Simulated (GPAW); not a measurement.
# Band structure of CsSnBr₃

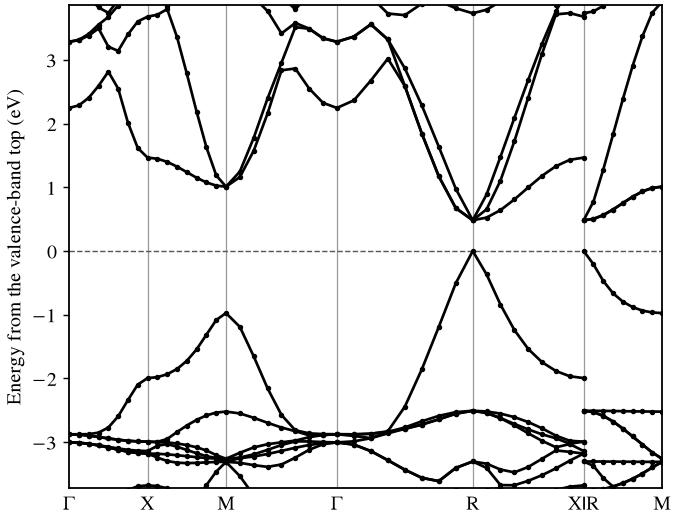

CsSnBr₃ in the cubic space group Pm3̄m; a = 5.839 Å. The bands below were computed with PBE in GPAW (a plane-wave cutoff of 450 eV). Dots are the computed points. Zero is the top of the valence band.

Both band edges lie at R on this path. The smallest gap on the path, 0.48 eV, is a vertical one to within 0.01 eV. Spin–orbit coupling is left out; with Sn in the crystal it would split and shift some of these bands, gaps included.

| point | highest filled (eV) | lowest empty (eV) | difference (eV) |
| --- | --- | --- | --- |
| Γ | −2.88 | 2.25 | 5.12 |
| X | −1.99 | 1.47 | 3.46 |
| M | −0.97 | 1.01 | 1.98 |
| R | 0.00 | 0.48 | 0.48 |

Wall times in the study that this comes from, which may hold more runs than are used here (GPAW, PBE, CsSnBr3, 5 atoms, cutoff 450 eV), all on 4 MPI ranks of Arm Neoverse V1, shared host:

| run | k-mesh | wall time |
| --- | --- | --- |
| SCF | 4×4×4 | 15 s |
| bands | – | 35 s |

Each time is that of one step. Some steps read the files of earlier runs, which need not all be listed here.
